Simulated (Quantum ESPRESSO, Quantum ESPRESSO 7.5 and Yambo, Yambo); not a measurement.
**BeTe (F-43m): Bethe-Salpeter spectra with Yambo**

Wanted: excitons and ε₂ of BeTe (F-43m), with cost.

Method: PBE and many-body steps on it, plane waves, in Quantum ESPRESSO 7.5 and Yambo 5.3.0.

### Step 1. The starting structure

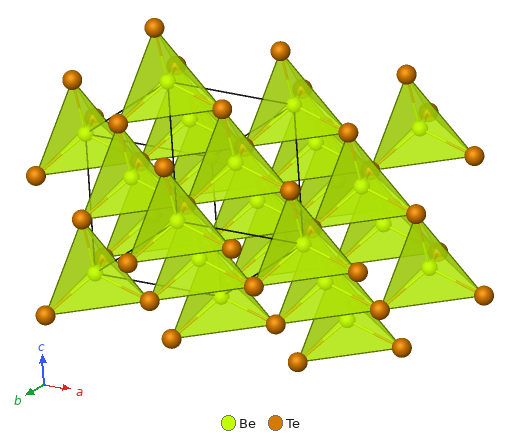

The cell as given, from a free direction (beryllium green, tellurium orange). 2×1×1 cells are drawn. This picture shows the conventional cell, with its axes. Some periodic images of atoms are drawn too.

The cell and positions are those that the Materials Project relaxed with its own functionals (PBE, PBE+U or r2SCAN), kept fixed. Spin-orbit coupling is left out unless a step names it.

### Step 2. Empty states on the mesh, 4×4×4 mesh, 117 bands

This step: Quantum ESPRESSO 7.5; DFT, PBE, plane waves, norm-conserving pseudopotentials.

The sums over transitions need many empty states on a uniform mesh; this step solves for them.

Input file pw.in:

```
&control
  calculation = 'nscf'
  prefix = 'x'
  outdir = 'o'
  pseudo_dir = 'pseudo'
/
&system
  ibrav = 0
  nat = 2
  ntyp = 2
  ecutwfc = 88.0
  nbnd = 117
  force_symmorphic = .true.
/
&electrons
  conv_thr = 1e-9
  electron_maxstep = 80
  diago_full_acc = .true.
  diago_thr_init = 5e-6
/
ATOMIC_SPECIES
  Be 9.012 Be.upf
  Te 127.6 Te.upf
CELL_PARAMETERS angstrom
  -0.0000000000 2.8314587876 2.8314587876
  2.8314587876 0.0000000000 2.8314587876
  2.8314587876 2.8314587876 0.0000000000
ATOMIC_POSITIONS crystal
  Be 0.0000000000 0.0000000000 0.0000000000
  Te 0.7500000000 0.7500000000 0.7500000000
K_POINTS automatic
  4 4 4 0 0 0
```

The run is started by

```sh
$ OMP_NUM_THREADS=1 mpirun -n 4 pw.x -nk 4 -in pw.in > pw.out
```

The log of the run:

```text
Program PWSCF v.7.5 starts

     This program is part of the open-source Quantum ESPRESSO suite
     for quantum simulation of materials; please cite
         "P. Giannozzi et al., J. Phys.:Condens. Matter 21 395502 (2009);
         "P. Giannozzi et al., J. Phys.:Condens. Matter 29 465901 (2017);
         "P. Giannozzi et al., J. Chem. Phys. 152 154105 (2020);
     in publications or presentations arising from this work. More details at

     Atomic positions and unit cell read from directory:
     o/x.save/

     Message from routine setup:
[...]
68.2968  68.2968  68.9724  68.9724  69.4415  70.2113  70.5064  71.4710
     [... 3 further rows ...]
    90.8928  91.5539  93.4845  93.5690  94.4187  94.4187  95.0532  95.6711
    95.6711  95.9474  95.9474  97.3662  97.3662

          k = 0.3536 0.0000 0.0000 (  4256 PWs)   bands (ev):

     [... further k-points ...]

     highest occupied, lowest unoccupied level (ev):     8.4384   10.4653

     XML data file, pseudopotentials, collected wavefunctions

=------------------------------------------------------------------------------=
   JOB DONE.
=------------------------------------------------------------------------------=
```

Wall time 9.9 s (4 MPI ranks of Arm Neoverse V1, shared host); peak memory 0.37 GiB.

Numbers from this step:

| Quantity | Value |
| --- | --- |
| gap | 2.027 eV |
| k of the valence top | 0, 0, 0 |
| k of the conduction bottom | 0, -0.5, -0.5 |
| least direct gap | 3.645 eV |
| k points computed | 8 |
| lowest point of the top converged band, above the valence top | 86.6703 eV |

On this mesh the gap is 2.027 eV.

The density comes from a self-consistent run that is not shown.

### Step 3. Conversion and set-up

This step: Yambo 5.3.0; conversion and set-up on PBE, plane waves, norm-conserving pseudopotentials.

The states are converted to the many-body program's format and the q mesh is built.

The run is started by

```sh
$ (cd o/x.save; p2y > p2y.log; mv SAVE ../..); yambo > setup.log
```

The log of the run:

```text
 Yambo, version 5.3.0

 [02] CORE Variables Setup
 =========================

  [02.01] Unit cells
  ==================

  Cell kind             :  FCC
  Atoms in the cell     :  Be  Te
  number of Be atoms    :  1
  number of Te atoms    :  1

  List of atomic masses
  Mass of Be    :  9.012000
  Mass of Te    :  127.6000

  List of atomic coordinates    : [cc]
  Be1       :  0.000000  0.000000  0.000000  order 1
  Te1       :  8.026022  8.026022  8.026022  order 2

  Alat factors          :  5.350682  5.350682  5.350682 [a.u.]
  Direct lattice volume :  306.3778 [a.u.]
[...]
==========================================

 IBZ Q-points                                      :   8
 BZ  Q-points                                      :   64

 K/Q-points units:
 rlu = crystal or reduced units; cc = cartesian coordinates; iku = interal k-units

 Q [1]          [rlu]:  0.000000  0.000000  0.000000
 Q [2]          [rlu]:  0.54651E-16  0.26895E-16  0.25000
 Q [3]          [rlu]: -0.10930E-15 -0.53790E-16 -0.50000
[...]
Q [7]          [rlu]: -0.91171E-17 -0.50000     -0.50000
 Q [8]          [rlu]:  0.250000 -0.500000 -0.250000

  [03.01] X indexes
  =================

   [03.01.01] Sigma indexes
   ========================

 [06] Game Over & Game summary
```

### Step 4. Screening and self-energy, 4×4×4 mesh, 117 bands, screening to 163.3 eV

Now the one-shot GW correction: screening in the RPA, then the self-energy of the levels asked for.

This step: G0W0 on PBE, plane waves, norm-conserving pseudopotentials.

Input file gw1.in:

```
HF_and_locXC
gw0
dyson
ppa
em1d
rim_cut
RandQpts= 1000000
RandGvec= 1 RL
EXXRLvcs= 88 Ry
VXCRLvcs= 352 Ry
Chimod= "HARTREE"
% BndsRnXp
 1 | 117 |
%
NGsBlkXp= 12 Ry
% LongDrXp
 1 | 1 | 1 |
%
% GbndRnge
 1 | 117 |
%
DysSolver= "n"
ExtendOut
PPAPntXp= 27.21138 eV
% QPkrange
 1 | 1 | 13 | 16 |
 7 | 7 | 13 | 16 |
%
```

The run is started by

```sh
$ OMP_NUM_THREADS=1 mpirun -n 4 yambo -F gw1.in -J gw1 -C gw1 > gw1.log
```

The log of the run:

```text
 Yambo, version 5.3.0

 [02] CORE Variables Setup
 =========================

  [... cell, symmetries and grids as in the set-up ...]

  [02.05] Energies & Occupations
  ==============================

  [X] === General ===
  [X] Electronic Temperature                        :  0.000000  0.000000 [eV K]
  [X] Bosonic    Temperature                        :  0.000000  0.000000 [eV K]
  [X] Finite Temperature mode                       : no
  [X] El. density                                   :  0.61673E+24 [cm-3]
[...]
QP @ state[ 1 ] b range                          :  13  16
   QP @ state[ 2 ] K range                          :   7   7
   QP @ state[ 2 ] b range                          :  13  16
   GF energies kind                                 : Perdew, Burke & Ernzerhof(X)+Perdew, Burke & Ernzerhof(C)
   GF WF`s kind                                     : Perdew, Burke & Ernzerhof(X)+Perdew, Burke & Ernzerhof(C)
   Xs energies kind                                 : Perdew, Burke & Ernzerhof(X)+Perdew, Burke & Ernzerhof(C)
   Xs WF`s kind                                     : Perdew, Burke & Ernzerhof(X)+Perdew, Burke & Ernzerhof(C)

 [11] Game Over & Game summary
```

Numbers from this step:

```yaml
g0w0_gap_on_the_points_computed: 2.807 eV
starting_gap_on_the_mesh: 2.027 eV
k_of_the_valence_top: 0, 0, 0
k_of_the_conduction_bottom: 0, -0.5, -0.5
least_direct_g0w0_gap_on_the_computed_points: 4.682 eV
```

The gap on the mesh goes from 2.03 eV to 2.81 eV, a correction of +0.78 eV.

The gap opens by 0.780 eV; the next steps shift the empty bands rigidly by 1.038 eV, the correction at the start's least direct gap. The exciton steps add spin-orbit coupling, which this shift does not hold.

### Step 5. Empty states on the mesh, 4×4×4 mesh, 48 bands

This step: Quantum ESPRESSO 7.5; DFT, PBE with spin-orbit coupling, plane waves, norm-conserving pseudopotentials.

Changes to pw.in since step 2:

```diff
@@ -11,4 +11,6 @@
   ecutwfc = 88.0
-  nbnd = 117
+  nbnd = 48
   force_symmorphic = .true.
+  noncolin = .true.
+  lspinorb = .true.
 /
```

The run is started by

```sh
$ OMP_NUM_THREADS=1 mpirun -n 4 pw.x -nk 4 -in pw.in > pw.out
```

The log of the run:

```text
[banner, memory and clock lines left out]
Program PWSCF v.7.5 starts

     Atomic positions and unit cell read from directory:
     o/x.save/

     Message from routine setup:
     using ibrav=0 with symmetry is DISCOURAGED, use correct ibrav instead

     G-vector sticks info

     bravais-lattice index     =            0
     lattice parameter (alat)  =       7.5670  a.u.
     unit-cell volume          =     306.3778 (a.u.)^3
     number of atoms/cell      =            2
     number of atomic types    =            2
     number of electrons       =        28.00
[...]
k = 0.1768 0.1768-0.1768 (  4272 PWs)   bands (ev):

  -150.2883-150.2883-107.1048-107.1048 -97.3969 -97.3969 -97.3968 -97.3968
[...]
k =-0.3536-0.3536 0.3536 (  4314 PWs)   bands (ev):

  -150.2883-150.2883-107.1048-107.1048 -97.3969 -97.3969 -97.3969 -97.3969
[...]
13.1009  13.1009  16.3357  16.3357  19.3738  19.3738  19.9399  19.9399
    20.1239  20.1239  20.7835  20.7835  21.8168  21.8168  21.8502  21.8502

          k = 0.3536 0.0000 0.0000 (  4256 PWs)   bands (ev):

     [... further k-points ...]

     highest occupied, lowest unoccupied level (ev):     8.7377   10.4720

     XML data file, pseudopotentials, collected wavefunctions
```

Run time: 5.5 s. Hardware: 4 MPI ranks; peak memory 0.38 GiB; 22 s of CPU time.

This step gave:

```
gap                                                           : 1.734 eV
k of the valence top                                          : 0, 0, 0
k of the conduction bottom                                    : 0, -0.5, -0.5
least direct gap                                              : 3.320 eV
k points computed                                             : 8
lowest point of the top converged band, above the valence top : 11.10 eV
```

On this mesh the gap is 1.734 eV.

The density comes from a self-consistent run that is not shown, made with spin-orbit coupling and fully relativistic files.

### Step 6. Conversion and set-up

This step: Yambo 5.3.0; conversion and set-up on PBE with spin-orbit coupling, plane waves, norm-conserving pseudopotentials.

The run is started by

```sh
$ (cd o/x.save; p2y > p2y.log; mv SAVE ../..); yambo > setup.log
```

The log of the run:

```text
 Yambo, version 5.3.0

 [02] CORE Variables Setup
 =========================

  [02.01] Unit cells
  ==================

  Cell kind             :  FCC
  Atoms in the cell     :  Be  Te
  number of Be atoms    :  1
  number of Te atoms    :  1

  List of atomic masses
  Mass of Be    :  9.012000
  Mass of Te    :  127.6000

  List of atomic coordinates    : [cc]
  Be1       :  0.000000  0.000000  0.000000  order 1
  Te1       :  8.026022  8.026022  8.026022  order 2

  Alat factors          :  5.350682  5.350682  5.350682 [a.u.]
  Direct lattice volume :  306.3778 [a.u.]
[...]
==========================================

 IBZ Q-points                                      :   8
 BZ  Q-points                                      :   64

 K/Q-points units:
 rlu = crystal or reduced units; cc = cartesian coordinates; iku = interal k-units

 Q [1]          [rlu]:  0.000000  0.000000  0.000000
 Q [2]          [rlu]:  0.54651E-16  0.26895E-16  0.25000
 Q [3]          [rlu]: -0.10930E-15 -0.53790E-16 -0.50000
[...]
Q [7]          [rlu]: -0.91171E-17 -0.50000     -0.50000
 Q [8]          [rlu]:  0.250000 -0.500000 -0.250000

  [03.01] X indexes
  =================

   [03.01.01] Sigma indexes
   ========================

 [06] Game Over & Game summary
```

[end of part 1 of 3]

[Paths, hosts, dates, memory and timing lines, banners, echoed tables and standing remarks are left out of the program output.]

[Logs are printed without paths, hosts, clocks, repeated set-up lines and the standing remarks that a program may print on its own settings, such as how far it seeks lower states.]

[Runs of the session that timed out or met a known fault of the program may be left out.]

[Hosts, paths, dates, database ids (printed as entryN), source tags and the programs' standing remarks are cut or masked in the printed files.]
